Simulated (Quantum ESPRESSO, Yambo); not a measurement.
Related calculations, starting from CdTe (F-43m).

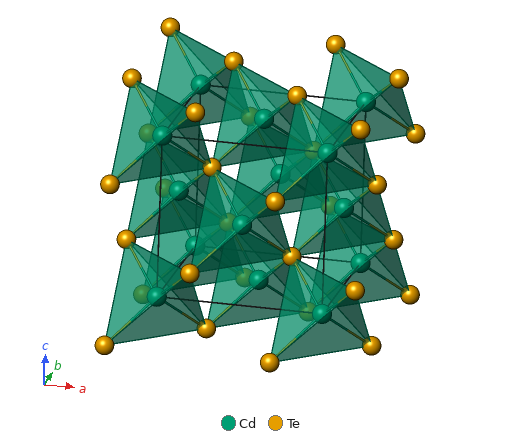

The structure (cadmium teal, tellurium orange). Some periodic images of atoms are drawn too.

```xyz
2
Lattice="0.0000 3.2400 3.2400 3.2400 0.0000 3.2400 3.2400 3.2400 0.0000" Properties=species:S:1:pos:R:3 pbc="T T T"
Cd    0.0000    0.0000    0.0000
Te    1.6200    1.6200    1.6200
```

The cell and positions come from the Crystallography Open Database and are kept as given unless a step says otherwise. Spin-orbit coupling is left out unless a run names it.

G0W0 on PBE (4×4×4 mesh, Godby-Needs plasmon pole) with the bands raised and the other setting held. Program: Yambo 5.3.0.

| run | 1000 / bands | G0W0 gap (eV) |
| --- | --- | --- |
| 305 bands, screening to 149.7 eV | 3.279 | 1.561 |
| 225 bands, screening to 149.7 eV | 4.444 | 1.557 |
| 93 bands, screening to 149.7 eV | 10.75 | 1.525 |
| 57 bands, screening to 149.7 eV | 17.54 | 1.599 |
| 38 bands, screening to 149.7 eV | 26.32 | 1.639 |

Fit the values against 1000 / bands by a straight line and predict the withheld run, 153 bands, screening to 149.7 eV (1000 / bands = 6.536). How good is the prediction?

Least squares: the means are x = 12.47 and y = 1.576 eV; Σ(x − x̄)(y − ȳ) = 1.373 and Σ(x − x̄)² = 369.3, so the slope is 0.003717.

G0W0: 1.530 +0.00372 x eV, with an r.m.s. residual of 0.023 eV. It predicts 1.554 eV; the run gave 1.544 eV, a miss of −0.010 eV, 9 % of the range of the series. The form holds roughly.

With all rows in place the slope between neighbours lies between -0.006011 and +0.01084, so the series is no line and its intercept is not to be trusted.

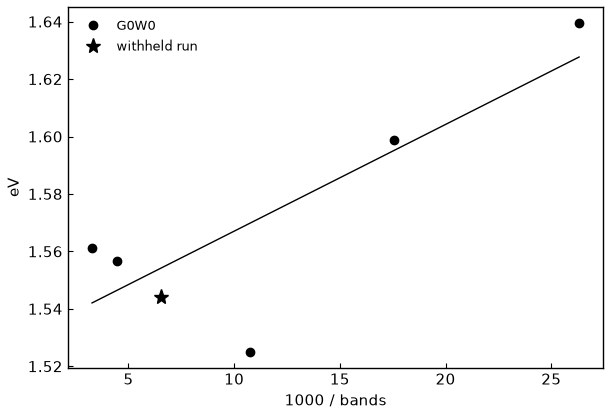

The fit and the withheld run.

Bands and cutoff are coupled, so one setting never gives the basis limit.

Limits: not at the basis limit; no spin-orbit coupling; coarse k mesh.

Measured cost of this study's runs, whether or not they are used above (PBE, CdTe, 2 atoms, cutoff 94 Ry), all on 4 MPI ranks of Arm Neoverse V1, shared host:

| program | run | k-mesh | bands | wall time |
| --- | --- | --- | --- | --- |
| Quantum ESPRESSO's pw.x | SCF | 6×6×6 | – | 18 s |
| Quantum ESPRESSO's pw.x | states at fixed density | 4×4×4 | 305 | 68 s |

Each time is that of one step. Some steps read the files of earlier runs, which need not all be listed here.

[Paths, hosts, dates, memory and timing lines, banners, echoed tables and standing remarks are left out of the program output.]

[Logs are printed without paths, hosts, clocks, repeated set-up lines and the standing remarks that a program may print on its own settings, such as how far it seeks lower states.]

[Runs of the session that timed out or met a known fault of the program may be left out.]

[Hosts, paths, dates, database ids (printed as entryN), source tags and the programs' standing remarks are cut or masked in the printed files.]

[This study's Quantum ESPRESSO runs used version 7.5.]
